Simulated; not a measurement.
# Molecular dynamics, with input and output: C2H10NNbO4 (part 1 of 2)

C2H10NNbO4, SMILES C[N](C)[Nb]([OH])([OH])([OH])[OH], computed with RKS BLYP/def2-SVP.

The geometry comes from this level: PBE0-D4/def2-TZVP. Figures and captions count atoms from 1; the log counts them from 0 in places.

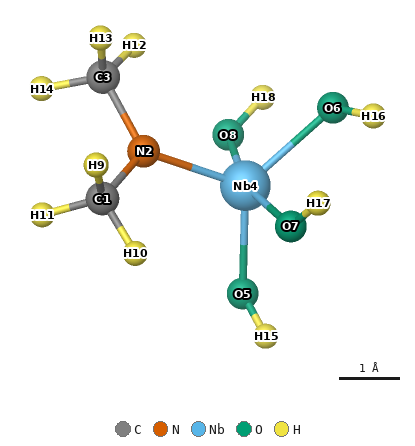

*The input geometry (ball-and-stick view, seen at a tilt; atoms are numbered from 1 in the order of the input). Sticks mark near contacts.*

Bond lengths as drawn: C–H 1.09 to 1.10 Å, C–N 1.44 Å, H–O 0.96 Å, Nb–O 1.90 to 1.96 Å and N–Nb 1.95 Å.

The input:
```yaml
crystal:
  periodic: [false, false, false]
  atoms:
    - {symbol: C, position_ang: [1.598285, 0.202281, -1.177976]}
    - {symbol: N, position_ang: [0.661402, -0.450926, -0.293044]}
    - {symbol: C, position_ang: [1.162457, -1.691908, 0.248630]}
    - {symbol: Nb, position_ang: [-1.072008, 0.343322, 0.138425]}
    - {symbol: O, position_ang: [-2.029776, 0.904933, -1.411707]}
    - {symbol: O, position_ang: [-1.501479, 0.510378, 2.042986]}
    - {symbol: O, position_ang: [-0.426519, 2.173642, 0.289550]}
    - {symbol: O, position_ang: [-1.961136, -1.320105, 0.396225]}
    - {symbol: H, position_ang: [2.539400, 0.424990, -0.656402]}
    - {symbol: H, position_ang: [1.192894, 1.143234, -1.550587]}
    - {symbol: H, position_ang: [1.832295, -0.438146, -2.038222]}
    - {symbol: H, position_ang: [0.401485, -2.181238, 0.854763]}
    - {symbol: H, position_ang: [2.050444, -1.520629, 0.871768]}
    - {symbol: H, position_ang: [1.447178, -2.377675, -0.560272]}
    - {symbol: H, position_ang: [-2.056564, 1.827204, -1.674863]}
    - {symbol: H, position_ang: [-1.416016, 1.382511, 2.430702]}
    - {symbol: H, position_ang: [-0.003799, 2.685844, 0.976375]}
    - {symbol: H, position_ang: [-2.455947, -1.606511, 1.165452]}
basis:
  gaussian: {orbitals: def2-SVP}
hamiltonian: {xc: {name: BLYP}}
md: {timestep: 0.5 fs, n_steps: 50, ensemble: nvt_langevin, temperature: 1500, initial_velocities: maxwell_boltzmann, friction: 0.01, seed: 244}
```

Hardware: 4 CPU threads, shared host.

Launched with:
```bash
dft run in.yaml --threads 4 --pin off --events-out ev --progress --plain --max-ram 63488MiB --backend cuda --devices 0, --max-vram 37GiB
```

What the program printed:
```
Functional definition: BLYP
  name "BLYP"
  cite "Becke, Phys. Rev. A 38, 3098 (1988) doi:10.1103/PhysRevA.38.3098"
  cite "Lee, Yang & Parr, Phys. Rev. B 37, 785 (1988) doi:10.1103/PhysRevB.37.785"
  parameter beta = 0.0042
  parameter a = 0.04918
  parameter b = 0.132
  parameter c = 0.2533
  parameter d = 0.349
  exchange = b88_x(beta = beta)
  correlation = lyp_c(a = a, b = b, c = c, d = d)
1917 factors; their error is unknown
mean field evaluation 1: about -13423.0442 eV, gradient 1.4e2 eV
mean field evaluation 2: about -13122.9462 eV, gradient 3.6e2 eV
mean field evaluation 4: about -13454.4997 eV, gradient 4.5e1 eV
mean field evaluation 8: about -13458.4927 eV, gradient 1.7e0 eV
mean field evaluation 16: about -13458.4247 eV, gradient 4.7e-2 eV
mean field -13458.42472541 eV, -494.5879862107 hartree, gradient 3.2e-5 eV, S^2 0.000000; 0 other end points of the search recorded, 0 dependent functions left out
the calculation of the forces begins
reference -13458.42521294 eV, -494.5880041273 hartree; 37, 37 occupied and 142, 142 virtual orbitals, 1917 factors
md step     0: t =     0.00 fs  T =  1416.7 K  F+E_penalty+E_count = -13458.42472541 eV  E_kin = 3.296130 eV  (37 SCF iters)
these checks for a lower state are left out or cut short: starts, cluster_reference, orbital_swaps, neighbouring_geometries, increment
1917 factors; their error is unknown
mean field evaluation 32: about -13458.3457 eV, gradient 1.2e-5 eV
mean field -13458.34570789 eV, -494.5850823705 hartree, gradient 1.2e-5 eV, S^2 0.000000; 0 other end points of the search recorded, 0 dependent functions left out
the calculation of the forces begins
reference -13458.34619578 eV, -494.5851003002 hartree; 37, 37 occupied and 142, 142 virtual orbitals, 1917 factors
md step     1: t =     0.50 fs  T =  1388.4 K  F+E_penalty+E_count = -13458.34570789 eV  E_kin = 3.230448 eV  (34 SCF iters)
[... from here on the SCF iterations and repeated set-up lines of each step are left out, up to the last step ...]
md step     2: t =     1.00 fs  T =  1301.8 K  F+E_penalty+E_count = -13458.14440482 eV  E_kin = 3.028824 eV  (35 SCF iters)
md step     3: t =     1.50 fs  T =  1177.1 K  F+E_penalty+E_count = -13457.88107568 eV  E_kin = 2.738841 eV  (35 SCF iters)
md step     4: t =     2.00 fs  T =  1102.1 K  F+E_penalty+E_count = -13457.62717467 eV  E_kin = 2.564281 eV  (35 SCF iters)
md step     5: t =     2.50 fs  T =  1007.0 K  F+E_penalty+E_count = -13457.44839184 eV  E_kin = 2.342866 eV  (35 SCF iters)
md step     6: t =     3.00 fs  T =  1028.4 K  F+E_penalty+E_count = -13457.37372275 eV  E_kin = 2.392791 eV  (36 SCF iters)
md step     7: t =     3.50 fs  T =  1027.8 K  F+E_penalty+E_count = -13457.34880319 eV  E_kin = 2.391463 eV  (36 SCF iters)
md step     8: t =     4.00 fs  T =  1035.2 K  F+E_penalty+E_count = -13457.31346460 eV  E_kin = 2.408591 eV  (36 SCF iters)
md step     9: t =     4.50 fs  T =  1012.2 K  F+E_penalty+E_count = -13457.24783765 eV  E_kin = 2.355070 eV  (36 SCF iters)
md step    10: t =     5.00 fs  T =   936.5 K  F+E_penalty+E_count = -13457.16767871 eV  E_kin = 2.178877 eV  (36 SCF iters)
md step    11: t =     5.50 fs  T =   910.8 K  F+E_penalty+E_count = -13457.09318557 eV  E_kin = 2.119208 eV  (35 SCF iters)
md step    12: t =     6.00 fs  T =   921.2 K  F+E_penalty+E_count = -13457.02475782 eV  E_kin = 2.143384 eV  (35 SCF iters)
md step    13: t =     6.50 fs  T =   929.7 K  F+E_penalty+E_count = -13456.96898179 eV  E_kin = 2.163051 eV  (35 SCF iters)
md step    14: t =     7.00 fs  T =   949.0 K  F+E_penalty+E_count = -13456.93229187 eV  E_kin = 2.207924 eV  (35 SCF iters)
md step    15: t =     7.50 fs  T =   930.5 K  F+E_penalty+E_count = -13456.89600831 eV  E_kin = 2.164960 eV  (35 SCF iters)
md step    16: t =     8.00 fs  T =   884.9 K  F+E_penalty+E_count = -13456.86463020 eV  E_kin = 2.058935 eV  (35 SCF iters)
md step    17: t =     8.50 fs  T =   898.9 K  F+E_penalty+E_count = -13456.85788335 eV  E_kin = 2.091502 eV  (36 SCF iters)
md step    18: t =     9.00 fs  T =   929.0 K  F+E_penalty+E_count = -13456.88733824 eV  E_kin = 2.161590 eV  (36 SCF iters)
md step    19: t =     9.50 fs  T =   992.1 K  F+E_penalty+E_count = -13456.97129295 eV  E_kin = 2.308253 eV  (36 SCF iters)
md step    20: t =    10.00 fs  T =  1073.4 K  F+E_penalty+E_count = -13457.09857051 eV  E_kin = 2.497423 eV  (39 SCF iters)
md step    21: t =    10.50 fs  T =  1110.5 K  F+E_penalty+E_count = -13457.24745823 eV  E_kin = 2.583838 eV  (36 SCF iters)
md step    22: t =    11.00 fs  T =  1161.8 K  F+E_penalty+E_count = -13457.39826184 eV  E_kin = 2.703111 eV  (36 SCF iters)
md step    23: t =    11.50 fs  T =  1192.6 K  F+E_penalty+E_count = -13457.53782137 eV  E_kin = 2.774769 eV  (36 SCF iters)
md step    24: t =    12.00 fs  T =  1294.3 K  F+E_penalty+E_count = -13457.63300431 eV  E_kin = 3.011401 eV  (36 SCF iters)
md step    25: t =    12.50 fs  T =  1285.6 K  F+E_penalty+E_count = -13457.62673509 eV  E_kin = 2.991075 eV  (36 SCF iters)
md step    26: t =    13.00 fs  T =  1164.7 K  F+E_penalty+E_count = -13457.51118854 eV  E_kin = 2.709953 eV  (36 SCF iters)
md step    27: t =    13.50 fs  T =  1124.9 K  F+E_penalty+E_count = -13457.32504841 eV  E_kin = 2.617365 eV  (36 SCF iters)
md step    28: t =    14.00 fs  T =  1080.9 K  F+E_penalty+E_count = -13457.11156448 eV  E_kin = 2.514852 eV  (36 SCF iters)
md step    29: t =    14.50 fs  T =  1003.2 K  F+E_penalty+E_count = -13456.92581121 eV  E_kin = 2.334213 eV  (36 SCF iters)
md step    30: t =    15.00 fs  T =   948.5 K  F+E_penalty+E_count = -13456.79622228 eV  E_kin = 2.206759 eV  (36 SCF iters)
md step    31: t =    15.50 fs  T =   890.6 K  F+E_penalty+E_count = -13456.72021464 eV  E_kin = 2.072200 eV  (36 SCF iters)
md step    32: t =    16.00 fs  T =   904.0 K  F+E_penalty+E_count = -13456.69210741 eV  E_kin = 2.103264 eV  (36 SCF iters)
md step    33: t =    16.50 fs  T =   933.8 K  F+E_penalty+E_count = -13456.69277488 eV  E_kin = 2.172662 eV  (36 SCF iters)
md step    34: t =    17.00 fs  T =   967.5 K  F+E_penalty+E_count = -13456.71372494 eV  E_kin = 2.251132 eV  (36 SCF iters)
md step    35: t =    17.50 fs  T =  1032.0 K  F+E_penalty+E_count = -13456.74253491 eV  E_kin = 2.401028 eV  (35 SCF iters)
md step    36: t =    18.00 fs  T =  1066.7 K  F+E_penalty+E_count = -13456.71664001 eV  E_kin = 2.481806 eV  (36 SCF iters)
md step    37: t =    18.50 fs  T =  1040.9 K  F+E_penalty+E_count = -13456.58651247 eV  E_kin = 2.421751 eV  (36 SCF iters)
md step    38: t =    19.00 fs  T =   933.4 K  F+E_penalty+E_count = -13456.38271330 eV  E_kin = 2.171759 eV  (36 SCF iters)
md step    39: t =    19.50 fs  T =   879.2 K  F+E_penalty+E_count = -13456.18693153 eV  E_kin = 2.045529 eV  (36 SCF iters)
md step    40: t =    20.00 fs  T =   857.5 K  F+E_penalty+E_count = -13456.08686523 eV  E_kin = 1.995021 eV  (36 SCF iters)
md step    41: t =    20.50 fs  T =   854.2 K  F+E_penalty+E_count = -13456.13982939 eV  E_kin = 1.987562 eV  (36 SCF iters)
md step    42: t =    21.00 fs  T =   951.2 K  F+E_penalty+E_count = -13456.30710155 eV  E_kin = 2.213044 eV  (38 SCF iters)
md step    43: t =    21.50 fs  T =  1083.8 K  F+E_penalty+E_count = -13456.51022818 eV  E_kin = 2.521671 eV  (36 SCF iters)
md step    44: t =    22.00 fs  T =  1097.3 K  F+E_penalty+E_count = -13456.69206628 eV  E_kin = 2.553073 eV  (35 SCF iters)
md step    45: t =    22.50 fs  T =  1113.7 K  F+E_penalty+E_count = -13456.82401367 eV  E_kin = 2.591178 eV  (36 SCF iters)
md step    46: t =    23.00 fs  T =  1200.0 K  F+E_penalty+E_count = -13456.89471367 eV  E_kin = 2.791920 eV  (36 SCF iters)
md step    47: t =    23.50 fs  T =  1140.7 K  F+E_penalty+E_count = -13456.90216246 eV  E_kin = 2.654029 eV  (36 SCF iters)
md step    48: t =    24.00 fs  T =  1109.7 K  F+E_penalty+E_count = -13456.85935667 eV  E_kin = 2.581865 eV  (36 SCF iters)
md step    49: t =    24.50 fs  T =  1123.9 K  F+E_penalty+E_count = -13456.76335298 eV  E_kin = 2.615061 eV  (36 SCF iters)
these checks for a lower state are left out or cut short: starts, cluster_reference, orbital_swaps, neighbouring_geometries, increment
1917 factors; their error is unknown
mean field -13456.61809053 eV, -494.5215936038 hartree, gradient 1.4e-5 eV, S^2 0.000000; 0 other end points of the search recorded, 0 dependent functions left out
the calculation of the forces begins
reference -13456.61858362 eV, -494.5216117244 hartree; 37, 37 occupied and 142, 142 virtual orbitals, 1917 factors
1917 factors; their error is unknown
mean field evaluation 448: about -13456.6181 eV, gradient 3.4e-2 eV
mean field -13456.61809053 eV, -494.5215936038 hartree, gradient 2.3e-5 eV, S^2 0.000000; 1 other end points of the search recorded, 0 dependent functions left out
the calculation of the forces begins
reference -13456.61858362 eV, -494.5216117244 hartree; 37, 37 occupied and 142, 142 virtual orbitals, 1917 factors
md step    50: t =    25.00 fs  T =  1063.4 K  F+E_penalty+E_count = -13456.61809053 eV  E_kin = 2.474277 eV  (38 SCF iters)
```

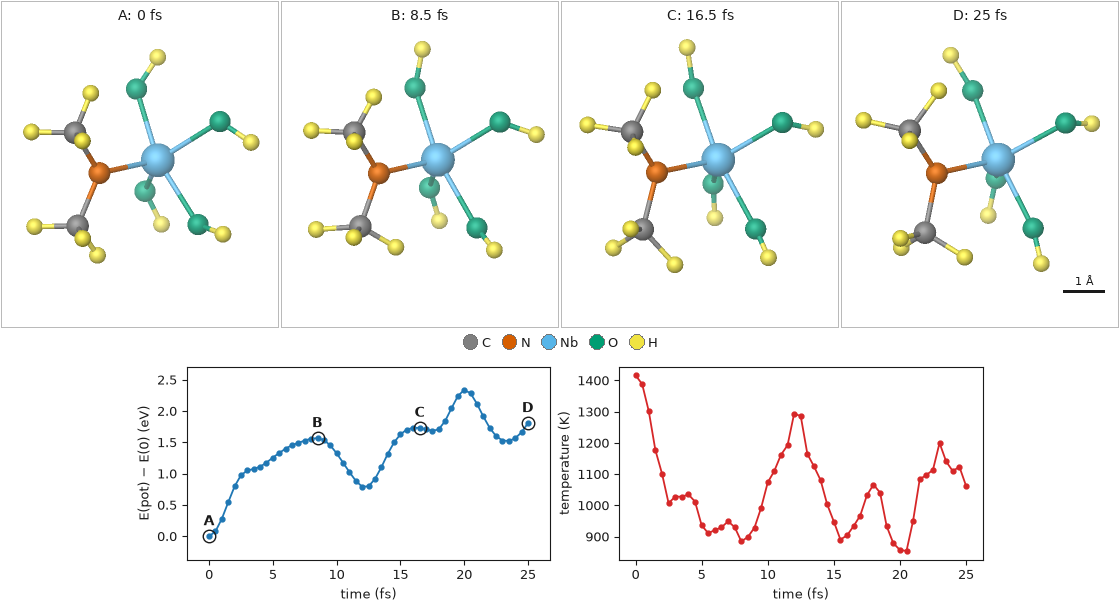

*Frames of the molecular dynamics (ball-and-stick, seen at a tilt) above the curves, on which the letters mark them.*

The trajectory kept here has 51 frames over 25 fs. The temperature starts at 1417 K, ranges from 854 to 1417 K and averages 1033 K over the second half. The potential energy ends 1.807 eV above its first value. After an unweighted best fit of the last frame on the first, the root-mean-square displacement is 0.59 Å, and H10 has moved furthest (1.07 Å).

The run behind this (18 atoms in its input) took 63 s of wall time on one NVIDIA H100 GPU, with 4 threads of AMD EPYC 7R13. The machine and GPU were shared, so the time is rough. The program was a development build.
